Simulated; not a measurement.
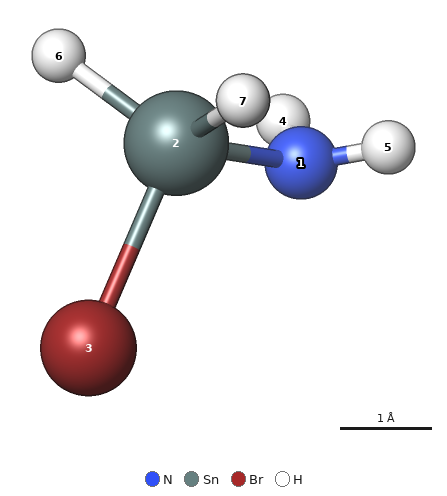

Fig. 1: The input geometry (ball-and-stick view, seen at a tilt; atoms are numbered from 1 in the order of the input). Sticks mark near contacts.

SnNH4Br: molecular dynamics

System: SnNH4Br, SMILES [NH2][SnH2][Br].
Method: RKS r2SCAN/def2-SVP.

The geometry comes from this level: PBE0-D4/def2-TZVP. Figures and captions count atoms from 1; the log counts them from 0 in places.

**Input**
```yaml
crystal:
  periodic: [false, false, false]
  atoms:
    - {symbol: N, position_ang: [-1.053210, 0.006584, -0.745168]}
    - {symbol: Sn, position_ang: [0.608289, 0.043118, 0.375352]}
    - {symbol: Br, position_ang: [0.666640, -2.089298, 1.652003]}
    - {symbol: H, position_ang: [-1.757551, 0.692897, -0.518800]}
    - {symbol: H, position_ang: [-0.915986, -0.027697, -1.744324]}
    - {symbol: H, position_ang: [0.516171, 1.277187, 1.542328]}
    - {symbol: H, position_ang: [1.996946, 0.029209, -0.606992]}
basis:
  gaussian: {orbitals: def2-SVP}
hamiltonian: {xc: {name: r2SCAN}}
md: {timestep: 1 fs, n_steps: 50, ensemble: nvt_langevin, temperature: 700, initial_velocities: maxwell_boltzmann, friction: 0.01, seed: 166}
```

Run on 2 threads of Intel Xeon, 54 GiB of memory available, shared host.

Launch command:
```bash
dft run in.yaml --threads 2 --pin off --events-out ev --progress --plain --max-ram 4352MiB
```

**Log**
```
Functional definition: r2SCAN
  name "r2SCAN"
  cite "Furness, Kaplan, Ning, Perdew & Sun, J. Phys. Chem. Lett. 11, 8208 (2020) doi:10.1021/acs.jpclett.0c02405"
  cite "Furness, Kaplan, Ning, Perdew & Sun, J. Phys. Chem. Lett. 11, 9248 (2020) doi:10.1021/acs.jpclett.0c03077"
  parent r2scan
  parameter k0 = 0.174
  parameter k1 = 0.065
  parameter a1 = 4.9479
  exchange = r2scan_x(k0 = k0, k1 = k1, a1 = a1)
  correlation = r2scan_c
1040 factors; their error is unknown
mean field evaluation 1: about -77418.1766 eV, gradient 5.8e1 eV
mean field evaluation 2: about -77369.8499 eV, gradient 1.3e2 eV
mean field evaluation 4: about -77424.9837 eV, gradient 9.6e0 eV
mean field evaluation 8: about -77425.1812 eV, gradient 1.3e-1 eV
mean field evaluation 16: about -77425.1126 eV, gradient 8.5e-5 eV
mean field -77425.11259542 eV, -2845.3204072554 hartree, gradient 1.5e-5 eV, S^2 0.000000; 0 other end points of the search recorded, 0 dependent functions left out
the calculation of the forces begins
reference -77425.11260584 eV, -2845.3204076385 hartree; 34, 34 occupied and 58, 58 virtual orbitals, 1040 factors
md step     0: t =     0.00 fs  T =   600.0 K  F+E_penalty+E_count = -77425.11259542 eV  E_kin = 0.542892 eV  (27 SCF iters)
these checks for a lower state are left out or cut short: starts, cluster_reference, orbital_swaps, neighbouring_geometries, increment
1040 factors; their error is unknown
mean field -77425.11589676 eV, -2845.3205285774 hartree, gradient 1.4e-5 eV, S^2 0.000000; 0 other end points of the search recorded, 0 dependent functions left out
the calculation of the forces begins
reference -77425.11590719 eV, -2845.3205289608 hartree; 34, 34 occupied and 58, 58 virtual orbitals, 1040 factors
md step     1: t =     1.00 fs  T =   572.0 K  F+E_penalty+E_count = -77425.11589676 eV  E_kin = 0.517565 eV  (29 SCF iters)
[... from here on the SCF iterations and repeated set-up lines of each step are left out, up to the last step ...]
md step     2: t =     2.00 fs  T =   544.9 K  F+E_penalty+E_count = -77425.10191971 eV  E_kin = 0.493044 eV  (29 SCF iters)
md step     3: t =     3.00 fs  T =   563.9 K  F+E_penalty+E_count = -77425.07071741 eV  E_kin = 0.510197 eV  (29 SCF iters)
md step     4: t =     4.00 fs  T =   569.5 K  F+E_penalty+E_count = -77425.03894993 eV  E_kin = 0.515317 eV  (28 SCF iters)
md step     5: t =     5.00 fs  T =   552.7 K  F+E_penalty+E_count = -77425.02330222 eV  E_kin = 0.500081 eV  (29 SCF iters)
md step     6: t =     6.00 fs  T =   509.2 K  F+E_penalty+E_count = -77425.02153838 eV  E_kin = 0.460749 eV  (29 SCF iters)
md step     7: t =     7.00 fs  T =   519.5 K  F+E_penalty+E_count = -77425.01888733 eV  E_kin = 0.470040 eV  (29 SCF iters)
md step     8: t =     8.00 fs  T =   509.9 K  F+E_penalty+E_count = -77425.01093899 eV  E_kin = 0.461375 eV  (29 SCF iters)
md step     9: t =     9.00 fs  T =   478.1 K  F+E_penalty+E_count = -77424.99835996 eV  E_kin = 0.432559 eV  (30 SCF iters)
md step    10: t =    10.00 fs  T =   459.0 K  F+E_penalty+E_count = -77424.97980629 eV  E_kin = 0.415349 eV  (29 SCF iters)
md step    11: t =    11.00 fs  T =   413.7 K  F+E_penalty+E_count = -77424.95605489 eV  E_kin = 0.374341 eV  (29 SCF iters)
md step    12: t =    12.00 fs  T =   382.5 K  F+E_penalty+E_count = -77424.92851551 eV  E_kin = 0.346076 eV  (29 SCF iters)
md step    13: t =    13.00 fs  T =   315.5 K  F+E_penalty+E_count = -77424.90475967 eV  E_kin = 0.285511 eV  (30 SCF iters)
md step    14: t =    14.00 fs  T =   270.5 K  F+E_penalty+E_count = -77424.89537024 eV  E_kin = 0.244740 eV  (29 SCF iters)
md step    15: t =    15.00 fs  T =   262.2 K  F+E_penalty+E_count = -77424.89773260 eV  E_kin = 0.237209 eV  (29 SCF iters)
md step    16: t =    16.00 fs  T =   265.4 K  F+E_penalty+E_count = -77424.90886996 eV  E_kin = 0.240149 eV  (29 SCF iters)
md step    17: t =    17.00 fs  T =   272.7 K  F+E_penalty+E_count = -77424.92264618 eV  E_kin = 0.246761 eV  (29 SCF iters)
md step    18: t =    18.00 fs  T =   272.8 K  F+E_penalty+E_count = -77424.93108013 eV  E_kin = 0.246860 eV  (27 SCF iters)
md step    19: t =    19.00 fs  T =   257.5 K  F+E_penalty+E_count = -77424.93631469 eV  E_kin = 0.232947 eV  (29 SCF iters)
md step    20: t =    20.00 fs  T =   281.5 K  F+E_penalty+E_count = -77424.94703943 eV  E_kin = 0.254677 eV  (29 SCF iters)
md step    21: t =    21.00 fs  T =   304.8 K  F+E_penalty+E_count = -77424.95316694 eV  E_kin = 0.275749 eV  (29 SCF iters)
md step    22: t =    22.00 fs  T =   309.4 K  F+E_penalty+E_count = -77424.94736334 eV  E_kin = 0.279952 eV  (29 SCF iters)
md step    23: t =    23.00 fs  T =   287.5 K  F+E_penalty+E_count = -77424.93720458 eV  E_kin = 0.260164 eV  (29 SCF iters)
md step    24: t =    24.00 fs  T =   320.5 K  F+E_penalty+E_count = -77424.93545514 eV  E_kin = 0.289966 eV  (29 SCF iters)
md step    25: t =    25.00 fs  T =   358.5 K  F+E_penalty+E_count = -77424.95003889 eV  E_kin = 0.324414 eV  (29 SCF iters)
md step    26: t =    26.00 fs  T =   404.2 K  F+E_penalty+E_count = -77424.96511953 eV  E_kin = 0.365753 eV  (29 SCF iters)
md step    27: t =    27.00 fs  T =   331.2 K  F+E_penalty+E_count = -77424.97024048 eV  E_kin = 0.299687 eV  (29 SCF iters)
md step    28: t =    28.00 fs  T =   367.8 K  F+E_penalty+E_count = -77424.97375221 eV  E_kin = 0.332786 eV  (29 SCF iters)
md step    29: t =    29.00 fs  T =   393.4 K  F+E_penalty+E_count = -77424.98638764 eV  E_kin = 0.355920 eV  (29 SCF iters)
md step    30: t =    30.00 fs  T =   398.9 K  F+E_penalty+E_count = -77425.00594088 eV  E_kin = 0.360897 eV  (29 SCF iters)
md step    31: t =    31.00 fs  T =   436.3 K  F+E_penalty+E_count = -77425.00850122 eV  E_kin = 0.394808 eV  (29 SCF iters)
md step    32: t =    32.00 fs  T =   438.4 K  F+E_penalty+E_count = -77424.99095508 eV  E_kin = 0.396689 eV  (29 SCF iters)
md step    33: t =    33.00 fs  T =   480.0 K  F+E_penalty+E_count = -77424.97362720 eV  E_kin = 0.434347 eV  (29 SCF iters)
md step    34: t =    34.00 fs  T =   492.6 K  F+E_penalty+E_count = -77424.95889702 eV  E_kin = 0.445751 eV  (29 SCF iters)
md step    35: t =    35.00 fs  T =   441.5 K  F+E_penalty+E_count = -77424.93934377 eV  E_kin = 0.399486 eV  (29 SCF iters)
md step    36: t =    36.00 fs  T =   460.7 K  F+E_penalty+E_count = -77424.91278121 eV  E_kin = 0.416854 eV  (29 SCF iters)
md step    37: t =    37.00 fs  T =   422.4 K  F+E_penalty+E_count = -77424.87835918 eV  E_kin = 0.382240 eV  (28 SCF iters)
md step    38: t =    38.00 fs  T =   377.1 K  F+E_penalty+E_count = -77424.86354058 eV  E_kin = 0.341183 eV  (29 SCF iters)
md step    39: t =    39.00 fs  T =   341.3 K  F+E_penalty+E_count = -77424.86336774 eV  E_kin = 0.308824 eV  (29 SCF iters)
md step    40: t =    40.00 fs  T =   349.7 K  F+E_penalty+E_count = -77424.85433808 eV  E_kin = 0.316451 eV  (29 SCF iters)
md step    41: t =    41.00 fs  T =   380.1 K  F+E_penalty+E_count = -77424.82996766 eV  E_kin = 0.343929 eV  (29 SCF iters)
md step    42: t =    42.00 fs  T =   369.0 K  F+E_penalty+E_count = -77424.80185925 eV  E_kin = 0.333884 eV  (29 SCF iters)
md step    43: t =    43.00 fs  T =   384.7 K  F+E_penalty+E_count = -77424.79195998 eV  E_kin = 0.348061 eV  (29 SCF iters)
md step    44: t =    44.00 fs  T =   402.5 K  F+E_penalty+E_count = -77424.79481003 eV  E_kin = 0.364157 eV  (29 SCF iters)
md step    45: t =    45.00 fs  T =   426.6 K  F+E_penalty+E_count = -77424.79339131 eV  E_kin = 0.385959 eV  (29 SCF iters)
md step    46: t =    46.00 fs  T =   397.6 K  F+E_penalty+E_count = -77424.77770490 eV  E_kin = 0.359730 eV  (29 SCF iters)
md step    47: t =    47.00 fs  T =   339.2 K  F+E_penalty+E_count = -77424.76474773 eV  E_kin = 0.306934 eV  (29 SCF iters)
md step    48: t =    48.00 fs  T =   391.4 K  F+E_penalty+E_count = -77424.78603112 eV  E_kin = 0.354159 eV  (29 SCF iters)
md step    49: t =    49.00 fs  T =   403.3 K  F+E_penalty+E_count = -77424.81602213 eV  E_kin = 0.364947 eV  (30 SCF iters)
these checks for a lower state are left out or cut short: starts, cluster_reference, orbital_swaps, neighbouring_geometries, increment
1040 factors; their error is unknown
mean field -77424.83081315 eV, -2845.3100519480 hartree, gradient 1.2e-5 eV, S^2 0.000000; 0 other end points of the search recorded, 0 dependent functions left out
the calculation of the forces begins
reference -77424.83082368 eV, -2845.3100523351 hartree; 34, 34 occupied and 58, 58 virtual orbitals, 1040 factors
1040 factors; their error is unknown
mean field evaluation 416: about -77424.8994 eV, gradient 2.4e-1 eV
mean field -77424.83081315 eV, -2845.3100519480 hartree, gradient 1.2e-5 eV, S^2 0.000000; 1 other end points of the search recorded, 0 dependent functions left out
the calculation of the forces begins
reference -77424.83082368 eV, -2845.3100523351 hartree; 34, 34 occupied and 58, 58 virtual orbitals, 1040 factors
md step    50: t =    50.00 fs  T =   434.0 K  F+E_penalty+E_count = -77424.83081315 eV  E_kin = 0.392702 eV  (28 SCF iters)
```

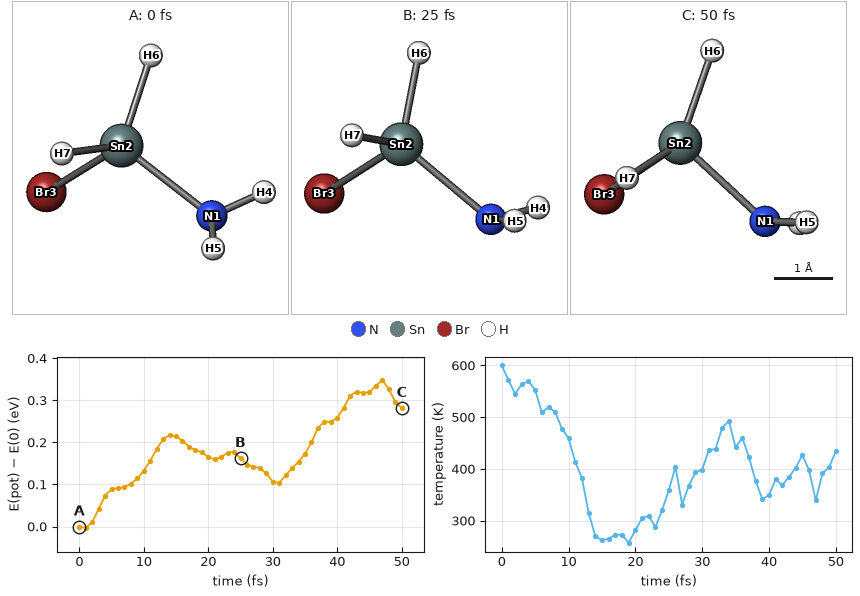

Fig. 2: Frames of the molecular dynamics (ball-and-stick, seen at a tilt) above the curves, on which the letters mark them. The trajectory kept here has 51 frames over 50 fs. The temperature starts at 600 K, ranges from 257 to 600 K and averages 401 K over the second half. The potential energy ends 0.282 eV above its first value. After an unweighted best fit of the last frame on the first, the root-mean-square displacement is 0.46 Å, and H4 has moved furthest (0.81 Å).

```
Total energy: -77424.83082368 eV, -2845.3100523351 hartree
Atom 0 at    -1.054235    -0.043254    -0.702413 Å, force    -1.622598     0.696450    -0.897897 eV/Å
Atom 1 at     0.631052     0.096922     0.389430 Å, force    -0.002931    -0.970943    -0.404707 eV/Å
Atom 2 at     0.603853    -2.241650     1.498115 Å, force     0.017420     0.915425    -0.082209 eV/Å
Atom 3 at    -1.917537    -0.166796    -0.172306 Å, force     0.098994    -0.326770     0.357322 eV/Å
Atom 4 at    -1.357121     0.707126    -1.365538 Å, force     0.931337    -0.509498     0.489623 eV/Å
Atom 5 at     0.678088     1.461913     1.404895 Å, force     0.211673    -0.056441     0.352838 eV/Å
Atom 6 at     1.750753    -0.152805    -0.868962 Å, force     0.366105     0.251777     0.185030 eV/Å
Dipole moment:    -0.101735     0.745143    -0.094785 e Å
```

**Trajectory as extended XYZ (Å, eV, eV/Å), 14 of the 51 frames kept, from step=0 to step=50**
```
7
Properties=species:S:1:pos:R:3:forces:R:3 step=0 time_fs=0.0 energy=-77425.11259 temperature=600.0
N    -1.0532    0.0066   -0.7452   -0.0926  -0.1728   0.0390
Sn    0.6083    0.0431    0.3754    0.2341   0.1671   0.0634
Br    0.6666   -2.0893    1.6520    0.0245  -0.2982   0.1899
H    -1.7576    0.6929   -0.5188   -0.2807   0.2321   0.0700
H    -0.9160   -0.0277   -1.7443    0.0215  -0.0263  -0.3700
H     0.5162    1.2772    1.5423   -0.0053   0.0928   0.0794
H     1.9969    0.0292   -0.6070    0.0984   0.0052  -0.0718
7
Properties=species:S:1:pos:R:3:forces:R:3 step=4 time_fs=4.0 energy=-77425.03895 temperature=569.5
N    -1.0790    0.0092   -0.7328   -0.0511   0.0828  -1.4777
Sn    0.6163    0.0522    0.3763   -0.3036   0.5567   0.7505
Br    0.6633   -2.1094    1.6470    0.0498  -0.0932  -0.0429
H    -1.8173    0.6423   -0.4536   -0.1956   0.1726   0.3941
H    -1.0480    0.0821   -1.7786    0.3614  -0.2307   1.2140
H     0.5521    1.2441    1.6810   -0.0849  -0.3977  -0.5747
H     2.0301    0.1769   -0.5359    0.2240  -0.0906  -0.2633
7
Properties=species:S:1:pos:R:3:forces:R:3 step=8 time_fs=8.0 energy=-77425.01094 temperature=509.9
N    -1.1023    0.0142   -0.7341   -0.2998   0.4071   1.0172
Sn    0.6224    0.0616    0.3812   -0.5391   0.0639   0.4087
Br    0.6622   -2.1317    1.6439    0.0696   0.0809  -0.2335
H    -1.8465    0.5919   -0.3131    0.3555  -0.3660  -0.0980
H    -1.1335    0.1920   -1.7268    0.4334   0.0302  -0.4352
H     0.6028    1.1429    1.7396   -0.2156  -0.0518  -0.3416
H     2.0463    0.2926   -0.4970    0.1960  -0.1643  -0.3177
7
Properties=species:S:1:pos:R:3:forces:R:3 step=12 time_fs=12.0 energy=-77424.92852 temperature=382.5
N    -1.1270    0.0186   -0.7207    0.5735   0.0812   0.6487
Sn    0.6255    0.0700    0.3865   -0.2432  -0.6872  -0.6644
Br    0.6606   -2.1522    1.6398    0.1014   0.2051  -0.3666
H    -1.8297    0.5141   -0.1624   -0.0658  -0.0675  -0.5331
H    -1.1423    0.2930   -1.7095    0.0957   0.1045   0.4834
H     0.6269    1.0372    1.7354   -0.2699   0.6644   0.5517
H     2.0686    0.3981   -0.4957   -0.1917  -0.3004  -0.1197
7
Properties=species:S:1:pos:R:3:forces:R:3 step=15 time_fs=15.0 energy=-77424.89773 temperature=262.2
N    -1.1412    0.0201   -0.7104    1.5282  -0.3477   0.0156
Sn    0.6289    0.0740    0.3883   -0.3117  -0.6120  -0.4392
Br    0.6600   -2.1672    1.6364    0.1231   0.3225  -0.4470
H    -1.8356    0.4487   -0.1212   -0.6854   0.4039  -0.1693
H    -1.1133    0.3694   -1.6803   -0.1381   0.0634   0.7213
H     0.6333    1.0281    1.7633   -0.2473   0.5309   0.3967
H     2.0626    0.4591   -0.5024   -0.2689  -0.3609  -0.0781
7
Properties=species:S:1:pos:R:3:forces:R:3 step=19 time_fs=19.0 energy=-77424.93631 temperature=257.5
N    -1.1399    0.0167   -0.7024    0.4535  -0.0966   1.2373
Sn    0.6328    0.0810    0.3873   -0.6473  -0.2985   0.5942
Br    0.6574   -2.1839    1.6275    0.1394   0.4856  -0.5340
H    -1.9034    0.3955   -0.1141    0.3896  -0.1371  -0.6313
H    -1.0933    0.4780   -1.6016   -0.1053   0.3154  -0.2088
H     0.6335    1.0552    1.8181   -0.1897   0.0560  -0.2440
H     2.0262    0.5013   -0.5111   -0.0402  -0.3248  -0.2134
7
Properties=species:S:1:pos:R:3:forces:R:3 step=23 time_fs=23.0 energy=-77424.93720 temperature=287.5
N    -1.1290    0.0177   -0.6821    0.7285   0.7144  -1.2869
Sn    0.6308    0.0851    0.3837   -0.3804  -0.2701   1.0206
Br    0.6523   -2.1978    1.6149    0.1324   0.5987  -0.5800
H    -1.9397    0.3481   -0.1789   -0.3367   0.0363   0.5529
H    -1.0954    0.6252   -1.5374    0.1411  -0.7127   0.7991
H     0.6708    1.0670    1.8220   -0.1620  -0.0298  -0.3229
H     2.0102    0.4948   -0.5490   -0.1229  -0.3368  -0.1828
7
Properties=species:S:1:pos:R:3:forces:R:3 step=27 time_fs=27.0 energy=-77424.97024 temperature=331.2
N    -1.1028    0.0287   -0.6680   -0.7933   0.3494   0.0096
Sn    0.6268    0.0891    0.3814    0.0986  -0.6287   1.0975
Br    0.6485   -2.2085    1.6019    0.1064   0.6940  -0.5548
H    -1.9827    0.2834   -0.1865    0.6268  -0.4063   0.2141
H    -1.0697    0.7135   -1.4140    0.2095   0.1387  -0.5834
H     0.7107    1.0928    1.7736   -0.1068   0.1034  -0.0540
H     1.9813    0.3985   -0.6218   -0.1412  -0.2505  -0.1291
7
Properties=species:S:1:pos:R:3:forces:R:3 step=31 time_fs=31.0 energy=-77425.00850 temperature=436.3
N    -1.0834    0.0347   -0.6510   -0.3898   0.5269  -0.8865
Sn    0.6232    0.0938    0.3803    0.5259  -1.0126   1.0761
Br    0.6461   -2.2185    1.5889    0.0818   0.8197  -0.4732
H    -1.9519    0.1779   -0.1329    0.1302   0.0227   0.0093
H    -1.0150    0.7564   -1.3870   -0.3501  -0.3988   0.2190
H     0.7515    1.1830    1.6777   -0.0491   0.1715   0.2198
H     1.9219    0.2715   -0.7008    0.0510  -0.1293  -0.1645
7
Properties=species:S:1:pos:R:3:forces:R:3 step=35 time_fs=35.0 energy=-77424.93934 temperature=441.5
N    -1.0555    0.0355   -0.6445   -0.5912  -0.1258  -0.5149
Sn    0.6194    0.0958    0.3841    1.3638  -1.0216   0.8601
Br    0.6433   -2.2285    1.5732    0.0516   0.9166  -0.3681
H    -1.8738    0.0646   -0.0372   -0.2235   0.3540  -0.5086
H    -1.0088    0.7418   -1.3846   -0.6865  -0.1130   0.2113
H     0.7535    1.2965    1.5875    0.0241   0.0094   0.2174
H     1.8550    0.1424   -0.8010    0.0618  -0.0196   0.1027
7
Properties=species:S:1:pos:R:3:forces:R:3 step=38 time_fs=38.0 energy=-77424.86354 temperature=377.1
N    -1.0337    0.0321   -0.6468   -1.3803  -1.3166   0.7677
Sn    0.6177    0.0958    0.3844    1.8494  -0.8247   0.7426
Br    0.6405   -2.2330    1.5582    0.0266   0.9643  -0.3010
H    -1.8377    0.0235   -0.0166   -0.2293   0.2170  -0.5565
H    -1.0852    0.7162   -1.3553   -0.4601   1.0958  -1.0811
H     0.7304    1.3763    1.5303    0.0875  -0.2126   0.1169
H     1.7999    0.0481   -0.8689    0.1061   0.0767   0.3115
7
Properties=species:S:1:pos:R:3:forces:R:3 step=42 time_fs=42.0 energy=-77424.80186 temperature=369.0
N    -1.0178    0.0082   -0.6559   -2.2893   0.7819  -1.6300
Sn    0.6202    0.0986    0.3842    1.7551  -0.8105   0.5908
Br    0.6317   -2.2372    1.5394    0.0091   0.9946  -0.2249
H    -1.8374   -0.0401   -0.0552   -0.3216  -0.0128  -0.1313
H    -1.1991    0.7590   -1.3713    0.3410  -0.9261   0.9019
H     0.7052    1.4310    1.4662    0.1769  -0.2141   0.1927
H     1.7339   -0.0664   -0.9080    0.3288   0.1870   0.3009
7
Properties=species:S:1:pos:R:3:forces:R:3 step=46 time_fs=46.0 energy=-77424.77771 temperature=397.6
N    -1.0285   -0.0114   -0.6784   -1.9497  -0.6150   0.0629
Sn    0.6253    0.0996    0.3859    0.8861  -1.0180  -0.0286
Br    0.6172   -2.2398    1.5180    0.0096   0.9861  -0.1481
H    -1.8774   -0.0955   -0.1184    0.0096  -0.3490   0.2430
H    -1.3020    0.7044   -1.3231    0.3911   0.7719  -0.7947
H     0.6729    1.4572    1.4043    0.2417  -0.0189   0.4020
H     1.7148   -0.1384   -0.9069    0.4116   0.2430   0.2634
7
Properties=species:S:1:pos:R:3:forces:R:3 step=50 time_fs=50.0 energy=-77424.83081 temperature=434.0
N    -1.0542   -0.0433   -0.7024   -1.6226   0.6965  -0.8979
Sn    0.6311    0.0969    0.3894   -0.0029  -0.9709  -0.4047
Br    0.6039   -2.2416    1.4981    0.0174   0.9154  -0.0822
H    -1.9175   -0.1668   -0.1723    0.0990  -0.3268   0.3573
H    -1.3571    0.7071   -1.3655    0.9313  -0.5095   0.4896
H     0.6781    1.4619    1.4049    0.2117  -0.0564   0.3528
H     1.7508   -0.1528   -0.8690    0.3661   0.2518   0.1850
```

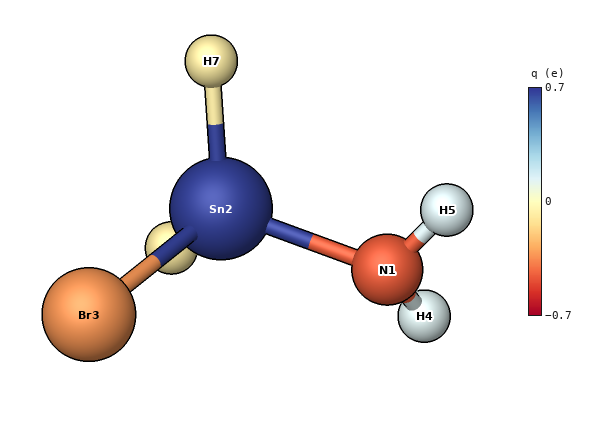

Fig. 3: Mulliken charges, as the colour of each atom (ball-and-stick view, seen at a tilt; atoms are numbered from 1 in the order of the input). By element: N −0.45, Sn +0.67, Br −0.33 and H −0.08 to +0.13 e.

**Summary**

| quantity | value |
| --- | --- |
| outcome | finished |
| mean temperature over the second half | 401 K |
| trajectory | 50 steps, 50 fs |
| ensemble | nvt_langevin |
| temperature in the input | 700 K |
| time step | 1 fs |
| potential energy (last step) | −77424.8308 eV |
| SCF solution under orbital rotations (last step) | stable |
| largest force (length of the vector) (last step) | 1.981 eV/Å |
| dipole moment (last step) | 3.64 D |
| wall time | 90 s (CPU time 2.9 min) |
| peak memory | 0.17 GiB |

**Notes**

So short a trajectory is not equilibrated. The logged temperature at the start can lie below the typed one, since it is counted over all degrees of freedom. The temperature stays far from the 700 K of the thermostat over the second half: the run isn't equilibrated.
